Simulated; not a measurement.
# C2H3FO: one molecule under many settings

Aim: run C2H3FO under a spread of inputs, and see what each costs and gives.

Program: an electronic-structure code, Gaussian basis. Level of theory: the settings change from run to run. These are calculated values, not measurements.

**1. The relaxed structure**

The structure was relaxed beforehand with PBE0-D4 in a triple-zeta def2 set.

SMILES `FC1CO1`, 7 atoms, charge 0, spin multiplicity 1.

Atoms are counted from 1 here; the program's logs count them from 0.

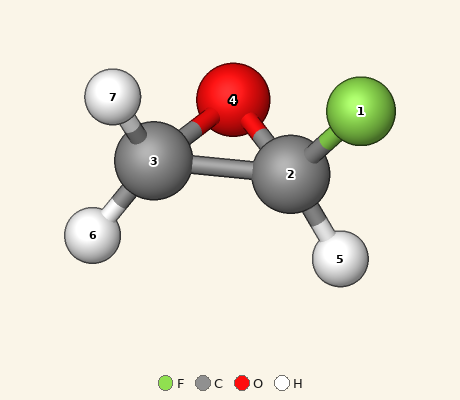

The geometry (fluorine green, carbon grey, oxygen red, hydrogen white); atoms are numbered from 1 in the order of the file.

**2. B2PLYP/aug-cc-pVDZ**

in.yaml

```yaml
crystal:
  periodic: [false, false, false]
  atoms:
    - {symbol: F, position_ang: [-1.230105, -1.269681, -0.057091]}
    - {symbol: C, position_ang: [-0.627821, -0.077476, -0.262021]}
    - {symbol: C, position_ang: [0.671386, 0.163607, 0.333374]}
    - {symbol: O, position_ang: [0.484927, -0.107938, -1.067736]}
    - {symbol: H, position_ang: [-1.365992, 0.696013, -0.456997]}
    - {symbol: H, position_ang: [0.995689, 1.172177, 0.572517]}
    - {symbol: H, position_ang: [1.133116, -0.644702, 0.892153]}
basis:
  gaussian: {orbitals: aug-cc-pVDZ}
hamiltonian: {xc: {name: B2PLYP}}
output: {forces: true}
```

Started as:

```sh
$ dft run in.yaml --threads 2 --pin off --events-out ev --progress --plain --max-ram 32768MiB --backend cpu
```

Log, shortened:

```text
Functional definition: B2PLYP
  name "B2PLYP"
  cite "Grimme, J. Chem. Phys. 124, 034108 (2006) doi:10.1063/1.2148954"
  cite "Becke, Phys. Rev. A 38, 3098 (1988) doi:10.1103/PhysRevA.38.3098"
  cite "Lee, Yang & Parr, Phys. Rev. B 37, 785 (1988) doi:10.1103/PhysRevB.37.785"
[...]
1157 factors; integrals over basis functions are off by at most 4.6e-4 eV
[...]
mean field -6874.45457889 eV, -252.6315461015 hartree, gradient 3.1e-6 eV, S^2 0.000000; 0 other end points of the search recorded, 0 dependent functions left out
4 core orbitals not correlated: weight in the atoms' cores, before any rotation towards them, 1.000 or more for the frozen orbitals, at most 0.000 for the correlated occupied ones
reference -6874.45474852 eV, -252.6315523352 hartree; 12, 12 occupied and 103, 103 virtual orbitals, 1157 factors
second order -22.43097665 eV of doubles, -0.00000000 eV of singles
[...]
Total energy: -6880.51111221 eV, -252.8541195959 hartree
Atom 0 at    -1.230105    -1.269681    -0.057091 Å, force    -0.411139    -0.799815     0.135780 eV/Å
Atom 1 at    -0.627821    -0.077476    -0.262021 Å, force    -0.453980     0.638426     0.169499 eV/Å
Atom 2 at     0.671386     0.163607     0.333374 Å, force     0.315902     0.169073     0.786086 eV/Å
Atom 3 at     0.484927    -0.107938    -1.067736 Å, force     0.510126    -0.153806    -1.176859 eV/Å
Atom 4 at    -1.365992     0.696013    -0.456997 Å, force    -0.118073     0.108162    -0.040055 eV/Å
Atom 5 at     0.995689     1.172177     0.572517 Å, force     0.067019     0.183097     0.035003 eV/Å
Atom 6 at     1.133116    -0.644702     0.892153 Å, force     0.090144    -0.145137     0.090547 eV/Å
Dipole moment:     0.046359     0.354285     0.305864 e Å
```

Wall time 59 s (2 threads, shared host).

Largest force 1.292 eV/Å, dipole 2.26 D.

**3. B3LYP5/STO-3G**

Options: atoms shaken by 0.08 Å, relativity set to scalar.

in.yaml

```yaml
crystal:
  periodic: [false, false, false]
  atoms:
    - {symbol: F, position_ang: [-1.241379, -1.201669, -0.039129]}
    - {symbol: C, position_ang: [-0.692455, -0.157215, -0.293042]}
    - {symbol: C, position_ang: [0.533317, 0.130802, 0.488549]}
    - {symbol: O, position_ang: [0.380986, -0.124657, -1.161113]}
    - {symbol: H, position_ang: [-1.251481, 0.655979, -0.462767]}
    - {symbol: H, position_ang: [0.930867, 1.236684, 0.554942]}
    - {symbol: H, position_ang: [1.188798, -0.611357, 1.137437]}
basis:
  gaussian: {orbitals: STO-3G}
hamiltonian: {xc: {name: B3LYP5}, pseudopotentials: {relativity: scalar}}
output: {forces: true}
```

Same command.

Log, shortened:

```text
Functional definition: B3LYP5
  name "B3LYP5"
  cite "Stephens, Devlin, Chabalowski & Frisch, J. Phys. Chem. 98, 11623 (1994) doi:10.1021/j100096a001"
  cite "Becke, Phys. Rev. A 38, 3098 (1988) doi:10.1103/PhysRevA.38.3098"
  cite "Lee, Yang & Parr, Phys. Rev. B 37, 785 (1988) doi:10.1103/PhysRevB.37.785"
  cite "Vosko, Wilk & Nusair, Can. J. Phys. 58, 1200 (1980) doi:10.1139/p80-159"
[...]
331 factors; integrals over basis functions are off by at most 3.9e-5 eV
[...]
mean field -6788.93693986 eV, -249.4888308333 hartree, gradient 2.0e-5 eV, S^2 0.000000; 0 other end points of the search recorded, 0 dependent functions left out
[...]
reference -6788.93707007 eV, -249.4888356184 hartree; 16, 16 occupied and 7, 7 virtual orbitals, 331 factors
Total energy: -6788.93707007 eV, -249.4888356184 hartree
Relativity: scalar
Atom 0 at    -1.241379    -1.201669    -0.039129 Å, force    -7.182011   -12.077350     2.216801 eV/Å
Atom 1 at    -0.692455    -0.157215    -0.293042 Å, force     4.560470     6.387823     0.666832 eV/Å
Atom 2 at     0.533317     0.130802     0.488549 Å, force     5.269070     2.265191    -1.811299 eV/Å
Atom 3 at     0.380986    -0.124657    -1.161113 Å, force     4.882366    -0.409114     1.168870 eV/Å
Atom 4 at    -1.251481     0.655979    -0.462767 Å, force    -4.510589     4.943163    -0.685563 eV/Å
Atom 5 at     0.930867     1.236684     0.554942 Å, force    -1.181627    -2.253861     0.322206 eV/Å
Atom 6 at     1.188798    -0.611357     1.137437 Å, force    -1.837677     1.144148    -1.877847 eV/Å
Dipole moment:    -0.080785     0.074467     0.199779 e Å
```

Wall time 5.5 s (2 threads, shared host).

Largest force 14.225 eV/Å, dipole 1.10 D.

**4. SPW92/def2-SVP**

This run has unrestricted orbitals, atoms shaken by 0.15 Å, a point charge of 1.00 e beside it.

in.yaml

```yaml
crystal:
  periodic: [false, false, false]
  atoms:
    - {symbol: F, position_ang: [-1.391563, -1.083254, -0.146313]}
    - {symbol: C, position_ang: [-0.802100, -0.041386, -0.022406]}
    - {symbol: C, position_ang: [0.626247, 0.118533, 0.473622]}
    - {symbol: O, position_ang: [0.492113, -0.222845, -1.093675]}
    - {symbol: H, position_ang: [-1.457787, 0.539003, -0.318026]}
    - {symbol: H, position_ang: [1.021317, 1.072449, 0.566624]}
    - {symbol: H, position_ang: [1.123626, -0.492336, 1.230557]}
basis:
  gaussian: {orbitals: def2-SVP, point_charges: [{charge: 1.00, position_ang: [5.294, 0.816, -0.703]}]}
magnetization: {spin_polarized: true, initial_magnetization: 0}
hamiltonian: {xc: {name: SPW92}}
```

The command is unchanged.

Log:

```text
Functional definition: SPW92
  name "SPW92"
  cite "Dirac, Proc. Camb. Phil. Soc. 26, 376 (1930) doi:10.1017/S0305004100016108"
  cite "Slater, Phys. Rev. 81, 385 (1951) doi:10.1103/PhysRev.81.385"
  cite "Perdew & Wang, Phys. Rev. B 45, 13244 (1992) doi:10.1103/PhysRevB.45.13244"
  exchange = slater_x
  correlation = pw_c
781 factors; their error is unknown
mean field evaluation 1: about -6821.1212 eV, gradient 3.1e1 eV
mean field evaluation 2: about -6807.6002 eV, gradient 6.4e1 eV
mean field evaluation 4: about -6825.4596 eV, gradient 5.8e0 eV
mean field evaluation 8: about -6825.5968 eV, gradient 1.4e-1 eV
mean field evaluation 16: about -6825.5541 eV, gradient 5.2e-5 eV
mean field -6825.55406610 eV, -250.8344854025 hartree, gradient 5.2e-5 eV, S^2 0.000000; 0 other end points of the search recorded, 0 dependent functions left out
reference -6825.55408605 eV, -250.8344861356 hartree; 16, 16 occupied and 55, 55 virtual orbitals, 781 factors
Total energy: -6825.55408605 eV, -250.8344861356 hartree
```

Run time: 10 s. Hardware: 2 threads, shared host.

⟨S²⟩ 0.000.

**5. wPBEh/cc-pVTZ**

in.yaml

```yaml
crystal:
  periodic: [false, false, false]
  atoms:
    - {symbol: F, position_ang: [-1.230105, -1.269681, -0.057091]}
    - {symbol: C, position_ang: [-0.627821, -0.077476, -0.262021]}
    - {symbol: C, position_ang: [0.671386, 0.163607, 0.333374]}
    - {symbol: O, position_ang: [0.484927, -0.107938, -1.067736]}
    - {symbol: H, position_ang: [-1.365992, 0.696013, -0.456997]}
    - {symbol: H, position_ang: [0.995689, 1.172177, 0.572517]}
    - {symbol: H, position_ang: [1.133116, -0.644702, 0.892153]}
basis:
  gaussian: {orbitals: cc-pVTZ}
hamiltonian: {xc: {name: wPBEh}}
output: {forces: true}
```

Same command.

Log, shortened:

```text
Functional definition: wPBEh
  name "wPBEh"
  cite "Heyd, Scuseria & Ernzerhof, J. Chem. Phys. 118, 8207 (2003) doi:10.1063/1.1564060"
  cite "Krukau, Vydrov, Izmaylov & Scuseria, J. Chem. Phys. 125, 224106 (2006) doi:10.1063/1.2404663"
  cite "Heyd & Scuseria, J. Chem. Phys. 120, 7274 (2004) doi:10.1063/1.1668634"
  cite "Ernzerhof & Perdew, J. Chem. Phys. 109, 3313 (1998) doi:10.1063/1.476928"
  cite "Perdew, Burke & Ernzerhof, Phys. Rev. Lett. 77, 3865 (1996) doi:10.1103/PhysRevLett.77.3865"
  parent pbe
[...]
839 factors; their error is unknown
81 factors; integrals over basis functions are off by at most 2.7e-7 eV
[...]
mean field -6881.36135731 eV, -252.8853655268 hartree, gradient 1.9e-5 eV, S^2 0.000000; 0 other end points of the search recorded, 0 dependent functions left out
[...]
reference -6881.36138216 eV, -252.8853664401 hartree; 16, 16 occupied and 146, 146 virtual orbitals, 839 factors
Total energy: -6881.36138216 eV, -252.8853664401 hartree
Atom 0 at    -1.230105    -1.269681    -0.057091 Å, force    -0.014212    -0.019271     0.009478 eV/Å
Atom 1 at    -0.627821    -0.077476    -0.262021 Å, force    -0.024906     0.031093    -0.003109 eV/Å
Atom 2 at     0.671386     0.163607     0.333374 Å, force     0.022723     0.016440     0.047346 eV/Å
Atom 3 at     0.484927    -0.107938    -1.067736 Å, force     0.013164     0.000548    -0.044227 eV/Å
Atom 4 at    -1.365992     0.696013    -0.456997 Å, force     0.033712    -0.024320     0.011653 eV/Å
Atom 5 at     0.995689     1.172177     0.572517 Å, force    -0.009440    -0.033578    -0.003731 eV/Å
Atom 6 at     1.133116    -0.644702     0.892153 Å, force    -0.021041     0.029087    -0.017410 eV/Å
Dipole moment:     0.034335     0.332354     0.296863 e Å
```

It took 50 s on 2 threads, shared host.

Largest force 0.055 eV/Å, dipole 2.15 D.

**6. B2GP-PLYP/6-31G**

in.yaml, as its differences from that of step 5:

```diff
@@ -11,4 +11,4 @@
 basis:
-  gaussian: {orbitals: cc-pVTZ}
-hamiltonian: {xc: {name: wPBEh}}
+  gaussian: {orbitals: 6-31G}
+hamiltonian: {xc: {name: B2GP-PLYP}}
 output: {forces: true}
```

The command is unchanged.

Log, shortened:

```text
Functional definition: B2GP-PLYP
  name "B2GP-PLYP"
  cite "Karton, Tarnopolsky, Lamère, Schatz & Martin, J. Phys. Chem. A 112, 12868 (2008) doi:10.1021/jp801805p"
  cite "Becke, Phys. Rev. A 38, 3098 (1988) doi:10.1103/PhysRevA.38.3098"
  cite "Lee, Yang & Parr, Phys. Rev. B 37, 785 (1988) doi:10.1103/PhysRevB.37.785"
[...]
500 factors; integrals over basis functions are off by at most 2.1e-4 eV
[...]
mean field -6867.53630582 eV, -252.3773042555 hartree, gradient 6.5e-6 eV, S^2 0.000000; 0 other end points of the search recorded, 0 dependent functions left out
4 core orbitals not correlated: weight in the atoms' cores, before any rotation towards them, 1.000 or more for the frozen orbitals, at most 0.000 for the correlated occupied ones
reference -6867.53636641 eV, -252.3773064822 hartree; 12, 12 occupied and 26, 26 virtual orbitals, 500 factors
second order -13.42983300 eV of doubles, -0.00000000 eV of singles
[...]
Total energy: -6872.37110629 eV, -252.5549798957 hartree
Atom 0 at    -1.230105    -1.269681    -0.057091 Å, force    -1.100464    -1.994947     0.474329 eV/Å
Atom 1 at    -0.627821    -0.077476    -0.262021 Å, force    -1.457191     1.936148     0.441029 eV/Å
Atom 2 at     0.671386     0.163607     0.333374 Å, force     0.867472     0.503779     2.296912 eV/Å
Atom 3 at     0.484927    -0.107938    -1.067736 Å, force     1.576434    -0.343680    -3.362266 eV/Å
Atom 4 at    -1.365992     0.696013    -0.456997 Å, force     0.141827    -0.103217     0.099478 eV/Å
Atom 5 at     0.995689     1.172177     0.572517 Å, force    -0.013568    -0.151989     0.055034 eV/Å
Atom 6 at     1.133116    -0.644702     0.892153 Å, force    -0.014509     0.153906    -0.004517 eV/Å
Dipole moment:     0.018131     0.398858     0.391292 e Å
```

It took 15 s on 2 threads, shared host.

Largest force 3.729 eV/Å, dipole 2.69 D.

(Continued in part 2 of 2.)
